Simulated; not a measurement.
**AlB5N6: geometry relaxation (part 1 of 2)**

AlB5N6 (P31m, 12 atoms in the cell), computed with DFT PBE, scalar-relativistic, plane waves, PAW, no spin polarisation.

The structure derives from a Materials Project entry. It belongs to a series of runs on one base structure; here: 5 of 6 Al sites taken by B, cell and atoms relaxed. Figures and captions count atoms from 1; the log counts them from 0 in places.

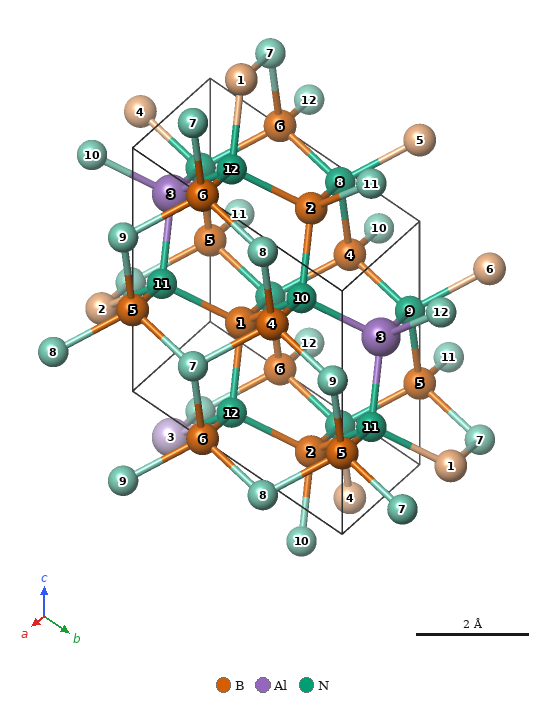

**Figure 1.** The starting structure (ball-and-stick view of the cell of the calculation, seen slightly off an axis; neighbours outside the cell are drawn fainter; atoms are numbered from 1 in the order of the input).

**Input**
```yaml
crystal:
  lattice:
    - [0.0, 0.0, -4.3567476606]
    - [-3.9757811147, -2.2954182968, 0.0]
    - [0.0, 4.5908365936, 0.0]
  atoms:
    - { symbol: B, position: [0.497882678, 0.3333333333, 0.3333333333] }
    - { symbol: B, position: [0.497882678, 0.6666666667, 1.0] }
    - { symbol: Al, position: [0.497882678, 1.0, 0.6666666667] }
    - { symbol: B, position: [-0.002117322, 0.6666666667, 0.6666666667] }
    - { symbol: B, position: [-0.002117322, 1.0, 0.3333333333] }
    - { symbol: B, position: [-0.002117322, 0.3333333333, 1.0] }
    - { symbol: "N", position: [0.122117322, 0.3333333333, 0.3333333333] }
    - { symbol: "N", position: [0.122117322, 0.6666666667, 1.0] }
    - { symbol: "N", position: [0.122117322, 1.0, 0.6666666667] }
    - { symbol: "N", position: [0.622117322, 0.6666666667, 0.6666666667] }
    - { symbol: "N", position: [0.622117322, 1.0, 0.3333333333] }
    - { symbol: "N", position: [0.622117322, 0.3333333333, 1.0] }
basis:
  ecutwfc: 420
kpoints:
  mp_grid: { grid: [6, 6, 6] }
hamiltonian:
  xc: pbe
scf:
  occupations: { method: gaussian, width: 0.02 }
output:
  forces: true
  stress: true
  eigenvalues: true
relax:
  adjacent_minimum: "off"
  f_tol: 0.015
  max_steps: 60
  cell: { stress_tol: 0.15 }
```

Run on 2 threads of Intel Xeon @ 2.50GHz (Skylake/Cascade Lake), 32 GiB of memory available, shared host.

Launched with:
```bash
dft run input.yaml --threads 2 --pin off --max-ram 5120MiB --backend cpu --events-out ev --progress --plain --runs-dir out
```

**Log**
```
Engine: dft, x86_64-unknown-linux-gnu
Pseudopotentials: kind: paw
Pseudopotential: B, paw, valence charge 3, recommended cutoff 420 eV (normal), B.paw
Pseudopotential: Al, paw, valence charge 3, recommended cutoff 420 eV (normal), Al.paw
Pseudopotential: N, paw, valence charge 5, recommended cutoff 420 eV (normal), N.paw
Functional definition: PBE
  parameter kappa = 0.804
  parameter beta = 0.06672455060314922
  exchange = pbe_x(kappa = kappa, mu = beta*pi^2/3)
  correlation = pbe_c(beta = beta)
Crystal: 12 atoms, lattice volume = 79.520 Å³
Basis set: ecut = 420 eV, 1569 PW (Γ), exchange–correlation on 60×64×64 points (8 copies of the dense FFT grid, shifted against one another)
Bands: 36, of which v1, the nominal top of the filled ones, is band 24 counted from 1 (23 counted from 0)
Symmetry: 6 space group operations
Space group: P31m (ITA 157), of the structure as read, at distance tolerance 4.3e-5 Å
k-points: 34 of 216 (time reversal used)
Non-local potential: B, projectors of the file, l = 0: 2, l = 1: 2, l = 2: 1
Non-local potential: Al, projectors of the file, l = 0: 2, l = 1: 2, l = 2: 1
Non-local potential: N, projectors of the file, l = 0: 2, l = 1: 2, l = 2: 1
PAW form: soft (Blöchl's): semilocal exchange-correlation on the pseudo side does not see the compensation charge
PAW one-centre angular grid: B, 110 points (default); XC on 64 Gauss nodes
PAW one-centre angular grid: Al, 110 points (default); XC on 64 Gauss nodes
PAW one-centre angular grid: N, 110 points (default); XC on 64 Gauss nodes
Initial density: superposition of atomic densities (neutral atoms: chi_scale 0, normalization atom), corrected by the library's trained network
Initial wavefunctions: pseudopotential atomic-orbital guess
Functional: x = pbe(κ = 0.804, μ = 0.2195149727645171), c = pbe(β = 0.06672455060314922)
SCF iter   1: F=—  HF=-3630.598609 eV  |F-HF|=—  |Δ(HF+E_count)|=         —  Δρ=3.38e-3  dr2=1.03e-2  ethr=1.77e-3  ⟨swp⟩=6.1  Hψ=5696  notcnv=0  defer=15
preconditioner: auto → Resta (q_TF=auto, 2.508 Å⁻¹)  ε∞=4.2  [insulator: Δε(μ)=5.196 eV  Ē_g=16.243 eV  σ=0.020 eV  W_gap=1.00  n_scr=20 (ndim 8)  ℏωp=28.8 eV  f_vac=0.000  D(μ)=0.00/eV (n_scr^D=0)  ε∞_Penn≈4.2]
SCF iter   2: F=—  HF=-3630.598089 eV  |F-HF|=—  |Δ(HF+E_count)|=   5.20e-4  Δρ=1.43e-3  dr2=1.60e-3  ethr=2.15e-5  ⟨swp⟩=2.4  Hψ=2531  notcnv=0  defer=201
SCF iter   3: F=—  HF=-3630.598178 eV  |F-HF|=—  |Δ(HF+E_count)|=   8.95e-5  Δρ=4.66e-4  dr2=1.67e-4  ethr=3.33e-6  ⟨swp⟩=2.3  Hψ=1600  notcnv=0  defer=201
SCF iter   4: F=—  HF=-3630.598200 eV  |F-HF|=—  |Δ(HF+E_count)|=   2.15e-5  Δρ=1.12e-4  dr2=7.05e-6  ethr=3.48e-7  ⟨swp⟩=2.0  Hψ=1608  notcnv=0  defer=201
SCF iter   5: F=—  HF=-3630.598479 eV  |F-HF|=—  |Δ(HF+E_count)|=   2.79e-4  Δρ=1.79e-5  dr2=1.46e-7  ethr=1.47e-8  ⟨swp⟩=2.0  Hψ=1772  notcnv=0  defer=201
SCF iter   6: F=-3630.598479 eV  HF=-3630.598479 eV  |F-HF|=2.38e-9  |Δ(HF+E_count)|=   1.32e-7  Δρ=5.29e-6  dr2=1.56e-8  ethr=2.08e-10  ⟨swp⟩=11.6  Hψ=6057  notcnv=0
SCF 1 converged in 6 iterations: F = -3630.598479 eV  dr2 = 1.56e-8
  greatest PAW one-centre occupation: 0.795 electrons in one spin orbital (limit 2), on the N atom at site 11 (counted from 0), in its partial waves of l = 0
relax step   1: F+E_penalty+E_count = -3630.59847927 eV  Δ(F+E_penalty+E_count) = +0.000e0 eV  max|allowed force component| = 8.499e0 eV/Å  Δτ_max = 0.0000 Å  P = +13.297 GPa  Ω = 79.520 Å³  (6 SCF iters, dr2 threshold 1.00e-7 eV, accepted)
Crystal: 12 atoms, lattice volume = 78.858 Å³
Basis set: ecut = 420 eV, 1545 PW (Γ), exchange–correlation on 60×64×64 points (8 copies of the dense FFT grid, shifted against one another)
Initial density: handed on by an earlier stage of this run
Initial wavefunctions: those handed on with the density
iter 1 solved again at ethr=8.16e-4 eV; its pass at ethr=3.10e-3 eV (dr2=3.92e-1 eV) is discarded
SCF iter   1: F=—  HF=-3632.997466 eV  |F-HF|=—  |Δ(HF+E_count)|=         —  Δρ=2.25e-2  dr2=3.94e-1  ethr=8.16e-4  ⟨swp⟩=2.2  Hψ=6405  notcnv=0
preconditioner: auto → Resta (q_TF=auto, 2.512 Å⁻¹)  ε∞=4.1  [insulator: Δε(μ)=5.176 eV  Ē_g=16.502 eV  σ=0.020 eV  W_gap=1.00  n_scr=20 (ndim 8)  ℏωp=29.0 eV  f_vac=0.000  D(μ)=0.00/eV (n_scr^D=0)  ε∞_Penn≈4.1]
SCF iter   2: F=—  HF=-3632.872757 eV  |F-HF|=—  |Δ(HF+E_count)|=   1.25e-1  Δρ=1.08e-2  dr2=8.81e-2  ethr=8.16e-4  ⟨swp⟩=3.4  Hψ=2129  notcnv=0
SCF iter   3: F=—  HF=-3632.840704 eV  |F-HF|=—  |Δ(HF+E_count)|=   3.21e-2  Δρ=1.32e-3  dr2=8.81e-4  ethr=1.83e-4  ⟨swp⟩=3.5  Hψ=2635  notcnv=0  defer=11
SCF iter   4: F=—  HF=-3632.840755 eV  |F-HF|=—  |Δ(HF+E_count)|=   5.04e-5  Δρ=4.23e-4  dr2=9.76e-5  ethr=1.84e-6  ⟨swp⟩=2.0  Hψ=2037  notcnv=0  defer=13
SCF iter   5: F=—  HF=-3632.840735 eV  |F-HF|=—  |Δ(HF+E_count)|=   2.00e-5  Δρ=1.14e-4  dr2=9.03e-6  ethr=2.03e-7  ⟨swp⟩=2.5  Hψ=1888  notcnv=0  defer=13
SCF iter   6: F=-3632.840733 eV  HF=-3632.840733 eV  |F-HF|=2.12e-7  |Δ(HF+E_count)|=   1.46e-6  Δρ=3.14e-5  dr2=6.92e-7  ethr=2.50e-9  ⟨swp⟩=8.8  Hψ=6491  notcnv=0
SCF 2 converged in 6 iterations: F = -3632.840733 eV  dr2 = 6.92e-7
  greatest PAW one-centre occupation: 0.792 electrons in one spin orbital (limit 2), on the N atom at site 11 (counted from 0), in its partial waves of l = 0
relax step   2: F+E_penalty+E_count = -3632.84073296 eV  Δ(F+E_penalty+E_count) = -2.242e0 eV  max|allowed force component| = 4.252e0 eV/Å  Δτ_max = 0.0894 Å  P = +8.420 GPa  Ω = 78.858 Å³  energy of the carried Pulay correction = +3.784e-3 eV  (6 SCF iters, dr2 threshold 1.20e-6 eV, accepted)
Crystal: 12 atoms, lattice volume = 79.070 Å³
Basis set: ecut = 420 eV, 1557 PW (Γ), exchange–correlation on 60×64×64 points (8 copies of the dense FFT grid, shifted against one another)
iter 1 solved again at ethr=6.76e-4 eV; its pass at ethr=3.10e-3 eV (dr2=3.24e-1 eV) is discarded
SCF iter   1: F=—  HF=-3633.863931 eV  |F-HF|=—  |Δ(HF+E_count)|=         —  Δρ=1.96e-2  dr2=3.27e-1  ethr=6.76e-4  ⟨swp⟩=2.3  Hψ=6667  notcnv=0
preconditioner: auto → Resta (q_TF=auto, 2.511 Å⁻¹)  ε∞=4.1  [insulator: Δε(μ)=5.206 eV  Ē_g=16.538 eV  σ=0.020 eV  W_gap=1.00  n_scr=20 (ndim 8)  ℏωp=28.9 eV  f_vac=0.000  D(μ)=0.00/eV (n_scr^D=0)  ε∞_Penn≈4.1]
SCF iter   2: F=—  HF=-3633.762209 eV  |F-HF|=—  |Δ(HF+E_count)|=   1.02e-1  Δρ=9.45e-3  dr2=7.38e-2  ethr=6.76e-4  ⟨swp⟩=3.2  Hψ=2119  notcnv=0
SCF iter   3: F=—  HF=-3633.734983 eV  |F-HF|=—  |Δ(HF+E_count)|=   2.72e-2  Δρ=1.58e-3  dr2=1.45e-3  ethr=1.54e-4  ⟨swp⟩=3.4  Hψ=2624  notcnv=0  defer=5
SCF iter   4: F=—  HF=-3633.734614 eV  |F-HF|=—  |Δ(HF+E_count)|=   3.69e-4  Δρ=4.74e-4  dr2=1.51e-4  ethr=3.03e-6  ⟨swp⟩=2.2  Hψ=2097  notcnv=0  defer=10
SCF iter   5: F=—  HF=-3633.734718 eV  |F-HF|=—  |Δ(HF+E_count)|=   1.04e-4  Δρ=1.14e-4  dr2=1.13e-5  ethr=3.14e-7  ⟨swp⟩=2.6  Hψ=1958  notcnv=0  defer=10
SCF iter   6: F=-3633.734716 eV  HF=-3633.734717 eV  |F-HF|=3.20e-7  |Δ(HF+E_count)|=   1.77e-6  Δρ=3.96e-5  dr2=1.03e-6  ethr=2.50e-9  ⟨swp⟩=8.6  Hψ=6189  notcnv=0
SCF 3 converged in 6 iterations: F = -3633.734716 eV  dr2 = 1.03e-6
  greatest PAW one-centre occupation: 0.791 electrons in one spin orbital (limit 2), on the N atom at site 11 (counted from 0), in its partial waves of l = 0
relax step   3: F+E_penalty+E_count = -3633.73471632 eV  Δ(F+E_penalty+E_count) = -8.940e-1 eV  max|allowed force component| = 1.202e0 eV/Å  Δτ_max = 0.0837 Å  P = +4.065 GPa  Ω = 79.070 Å³  energy of the carried Pulay correction = +2.569e-3 eV  (6 SCF iters, dr2 threshold 1.20e-6 eV, accepted)
Crystal: 12 atoms, lattice volume = 79.899 Å³
iter 1 solved again at ethr=2.53e-4 eV; its pass at ethr=3.10e-3 eV (dr2=1.21e-1 eV) is discarded
SCF iter   1: F=—  HF=-3633.873300 eV  |F-HF|=—  |Δ(HF+E_count)|=         —  Δρ=1.22e-2  dr2=1.22e-1  ethr=2.53e-4  ⟨swp⟩=2.5  Hψ=6106  notcnv=0
preconditioner: auto → Resta (q_TF=auto, 2.506 Å⁻¹)  ε∞=4.1  [insulator: Δε(μ)=5.171 eV  Ē_g=16.382 eV  σ=0.020 eV  W_gap=1.00  n_scr=20 (ndim 8)  ℏωp=28.8 eV  f_vac=0.000  D(μ)=0.00/eV (n_scr^D=0)  ε∞_Penn≈4.1]
SCF iter   2: F=—  HF=-3633.838216 eV  |F-HF|=—  |Δ(HF+E_count)|=   3.51e-2  Δρ=5.71e-3  dr2=2.49e-2  ethr=2.53e-4  ⟨swp⟩=3.2  Hψ=2211  notcnv=0
SCF iter   3: F=—  HF=-3633.830062 eV  |F-HF|=—  |Δ(HF+E_count)|=   8.15e-3  Δρ=1.48e-3  dr2=1.47e-3  ethr=5.18e-5  ⟨swp⟩=3.2  Hψ=2522  notcnv=0  defer=5
SCF iter   4: F=—  HF=-3633.829784 eV  |F-HF|=—  |Δ(HF+E_count)|=   2.78e-4  Δρ=4.11e-4  dr2=7.34e-5  ethr=3.06e-6  ⟨swp⟩=2.1  Hψ=1870  notcnv=0  defer=5
SCF iter   5: F=—  HF=-3633.829993 eV  |F-HF|=—  |Δ(HF+E_count)|=   2.09e-4  Δρ=5.94e-5  dr2=2.15e-6  ethr=1.53e-7  ⟨swp⟩=2.6  Hψ=2083  notcnv=0  defer=5
SCF iter   6: F=-3633.829994 eV  HF=-3633.829994 eV  |F-HF|=2.95e-7  |Δ(HF+E_count)|=   7.28e-7  Δρ=2.93e-5  dr2=5.54e-7  ethr=2.50e-9  ⟨swp⟩=7.1  Hψ=5800  notcnv=0
SCF 4 converged in 6 iterations: F = -3633.829994 eV  dr2 = 5.54e-7
relax step   4: F+E_penalty+E_count = -3633.82999378 eV  Δ(F+E_penalty+E_count) = -9.528e-2 eV  max|allowed force component| = 3.372e-1 eV/Å  Δτ_max = 0.0555 Å  P = -0.487 GPa  Ω = 79.899 Å³  energy of the carried Pulay correction = -2.154e-3 eV  (6 SCF iters, dr2 threshold 1.20e-6 eV, accepted)
Crystal: 12 atoms, lattice volume = 79.853 Å³
iter 1 solved again at ethr=7.76e-6 eV; its pass at ethr=3.10e-3 eV (dr2=3.72e-3 eV) is discarded
SCF iter   1: F=—  HF=-3633.843413 eV  |F-HF|=—  |Δ(HF+E_count)|=         —  Δρ=2.51e-3  dr2=3.67e-3  ethr=7.76e-6  ⟨swp⟩=3.3  Hψ=5282  notcnv=0
preconditioner: auto → Resta (q_TF=auto, 2.506 Å⁻¹)  ε∞=4.1  [insulator: Δε(μ)=5.167 eV  Ē_g=16.379 eV  σ=0.020 eV  W_gap=1.00  n_scr=20 (ndim 8)  ℏωp=28.8 eV  f_vac=0.000  D(μ)=0.00/eV (n_scr^D=0)  ε∞_Penn≈4.1]
SCF iter   2: F=—  HF=-3633.842660 eV  |F-HF|=—  |Δ(HF+E_count)|=   7.52e-4  Δρ=1.17e-3  dr2=6.89e-4  ethr=7.64e-6  ⟨swp⟩=2.6  Hψ=1993  notcnv=0
SCF iter   3: F=—  HF=-3633.842752 eV  |F-HF|=—  |Δ(HF+E_count)|=   9.21e-5  Δρ=3.50e-4  dr2=5.91e-5  ethr=1.44e-6  ⟨swp⟩=2.6  Hψ=1891  notcnv=0
SCF iter   4: F=—  HF=-3633.842749 eV  |F-HF|=—  |Δ(HF+E_count)|=   3.35e-6  Δρ=7.39e-5  dr2=2.47e-6  ethr=1.23e-7  ⟨swp⟩=2.6  Hψ=1858  notcnv=0
SCF iter   5: F=-3633.842750 eV  HF=-3633.842750 eV  |F-HF|=1.52e-8  |Δ(HF+E_count)|=   6.62e-7  Δρ=1.07e-5  dr2=8.19e-8  ethr=2.50e-9  ⟨swp⟩=7.5  Hψ=5925  notcnv=0
SCF 5 converged in 5 iterations: F = -3633.842750 eV  dr2 = 8.19e-8
relax step   5: F+E_penalty+E_count = -3633.84274977 eV  Δ(F+E_penalty+E_count) = -1.276e-2 eV  max|allowed force component| = 5.705e-2 eV/Å  Δτ_max = 0.0143 Å  P = -0.200 GPa  Ω = 79.853 Å³  energy of the carried Pulay correction = -1.894e-3 eV  (5 SCF iters, dr2 threshold 1.20e-6 eV, accepted)
Crystal: 12 atoms, lattice volume = 79.797 Å³
iter 1 solved again at ethr=3.02e-7 eV; its pass at ethr=3.10e-3 eV (dr2=1.45e-4 eV) is discarded
SCF iter   1: F=—  HF=-3633.843218 eV  |F-HF|=—  |Δ(HF+E_count)|=         —  Δρ=4.45e-4  dr2=1.48e-4  ethr=3.02e-7  ⟨swp⟩=2.7  Hψ=4634  notcnv=0
preconditioner: auto → Resta (q_TF=auto, 2.507 Å⁻¹)  ε∞=4.1  [insulator: Δε(μ)=5.167 eV  Ē_g=16.391 eV  σ=0.020 eV  W_gap=1.00  n_scr=20 (ndim 8)  ℏωp=28.8 eV  f_vac=0.000  D(μ)=0.00/eV (n_scr^D=0)  ε∞_Penn≈4.1]
SCF iter   2: F=—  HF=-3633.843387 eV  |F-HF|=—  |Δ(HF+E_count)|=   1.70e-4  Δρ=2.08e-4  dr2=2.82e-5  ethr=3.02e-7  ⟨swp⟩=2.2  Hψ=1820  notcnv=0
SCF iter   3: F=—  HF=-3633.843380 eV  |F-HF|=—  |Δ(HF+E_count)|=   7.42e-6  Δρ=5.41e-5  dr2=1.71e-6  ethr=5.88e-8  ⟨swp⟩=2.2  Hψ=1764  notcnv=0
SCF iter   4: F=-3633.843380 eV  HF=-3633.843380 eV  |F-HF|=1.03e-8  |Δ(HF+E_count)|=   1.76e-7  Δρ=1.48e-5  dr2=1.39e-7  ethr=4.48e-10  ⟨swp⟩=7.8  Hψ=6133  notcnv=0
SCF 6 converged in 4 iterations: F = -3633.843380 eV  dr2 = 1.39e-7
  greatest PAW one-centre occupation: 0.791 electrons in one spin orbital (limit 2), on the N atom at site 10 (counted from 0), in its partial waves of l = 0
relax step   6: F+E_penalty+E_count = -3633.84337975 eV  Δ(F+E_penalty+E_count) = -6.300e-4 eV  max|allowed force component| = 3.581e-2 eV/Å  Δτ_max = 0.0016 Å  P = +0.031 GPa  Ω = 79.797 Å³  energy of the carried Pulay correction = -1.571e-3 eV  (4 SCF iters, dr2 threshold 2.15e-7 eV, accepted)
Crystal: 12 atoms, lattice volume = 79.798 Å³
iter 1 solved again at ethr=5.70e-8 eV; its pass at ethr=3.10e-3 eV (dr2=2.74e-5 eV) is discarded
SCF iter   1: F=—  HF=-3633.843217 eV  |F-HF|=—  |Δ(HF+E_count)|=         —  Δρ=2.03e-4  dr2=2.82e-5  ethr=5.70e-8  ⟨swp⟩=2.2  Hψ=4786  notcnv=0
preconditioner: auto → Resta (q_TF=auto, 2.507 Å⁻¹)  ε∞=4.1  [insulator: Δε(μ)=5.169 eV  Ē_g=16.391 eV  σ=0.020 eV  W_gap=1.00  n_scr=20 (ndim 8)  ℏωp=28.8 eV  f_vac=0.000  D(μ)=0.00/eV (n_scr^D=0)  ε∞_Penn≈4.1]
SCF iter   2: F=—  HF=-3633.843420 eV  |F-HF|=—  |Δ(HF+E_count)|=   2.02e-4  Δρ=8.34e-5  dr2=3.81e-6  ethr=5.70e-8  ⟨swp⟩=2.1  Hψ=1636  notcnv=0
SCF iter   3: F=—  HF=-3633.843419 eV  |F-HF|=—  |Δ(HF+E_count)|=   9.17e-7  Δρ=2.68e-5  dr2=4.02e-7  ethr=7.94e-9  ⟨swp⟩=2.9  Hψ=1986  notcnv=0
SCF iter   4: F=-3633.843419 eV  HF=-3633.843419 eV  |F-HF|=1.61e-9  |Δ(HF+E_count)|=   5.14e-8  Δρ=5.56e-6  dr2=1.38e-8  ethr=1.67e-10  ⟨swp⟩=6.9  Hψ=5254  notcnv=0
SCF 7 converged in 4 iterations: F = -3633.843419 eV  dr2 = 1.38e-8
relax step   7: F+E_penalty+E_count = -3633.84341861 eV  Δ(F+E_penalty+E_count) = -3.886e-5 eV  max|allowed force component| = 9.025e-3 eV/Å  Δτ_max = 0.0026 Å  P = +0.012 GPa  Ω = 79.798 Å³  energy of the carried Pulay correction = -1.581e-3 eV  (4 SCF iters, dr2 threshold 8.02e-8 eV, accepted)
Initial wavefunctions: pseudopotential atomic-orbital guess (no wavefunctions were taken with the density)
iter 1 solved again at ethr=2.53e-8 eV; its pass at ethr=3.10e-3 eV (dr2=1.22e-5 eV) is discarded
SCF iter   1: F=—  HF=-3633.845419 eV  |F-HF|=—  |Δ(HF+E_count)|=         —  Δρ=8.56e-5  dr2=6.20e-7  ethr=2.53e-8  ⟨swp⟩=4.1  Hψ=9690  notcnv=0
SCF iter   2: F=—  HF=-3633.845631 eV  |F-HF|=—  |Δ(HF+E_count)|=   2.12e-4  Δρ=4.47e-5  dr2=1.68e-7  ethr=1.29e-9  ⟨swp⟩=2.0  Hψ=1981  notcnv=0
SCF iter   3: F=—  HF=-3633.845632 eV  |F-HF|=—  |Δ(HF+E_count)|=   1.13e-6  Δρ=5.03e-6  dr2=9.01e-9  ethr=3.49e-10  ⟨swp⟩=2.0  Hψ=2040  notcnv=0
SCF iter   4: F=-3633.845632 eV  HF=-3633.845632 eV  |F-HF|=2.75e-10  |Δ(HF+E_count)|=   3.68e-9  Δρ=1.08e-6  dr2=3.69e-10  ethr=2.25e-12  ⟨swp⟩=3.5  Hψ=4702  notcnv=0
SCF 8 converged in 4 iterations: F = -3633.845632 eV  dr2 = 3.69e-10
relax step   8: F+E_penalty+E_count = -3633.84563231 eV  Δ(F+E_penalty+E_count) = -2.214e-3 eV  max|allowed force component| = 9.059e-3 eV/Å  Δτ_max = 0.0000 Å  P = +0.066 GPa  Ω = 79.798 Å³  stress off target by 1.04e-1 GPa  SCF on the basis re-selected at this cell (its energy is not comparable with the rows above)  (4 SCF iters)
```

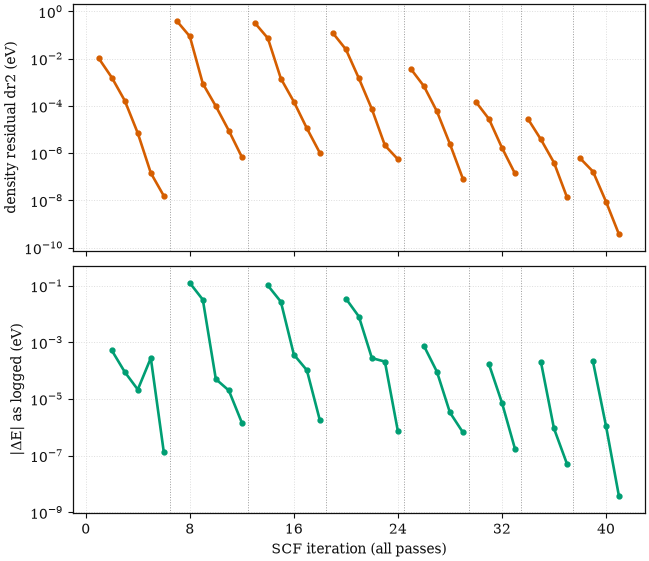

**Figure 2.** Convergence of the self-consistent field: density residual dr2 and size of the energy change against the SCF iteration. The dotted lines part the SCF passes of the relaxation: geometry steps, rejected trials and re-solves on a re-selected basis. The 8 passes take 4 to 6 iterations each, 41 in all.

Timing: the PBE cell relaxation behind this (12 atoms in its input) needed 48 s of wall time on 2 threads of Intel Xeon Platinum 8259CL (Skylake/Cascade Lake). The machine was shared, so the time is rough. The program was a development build.
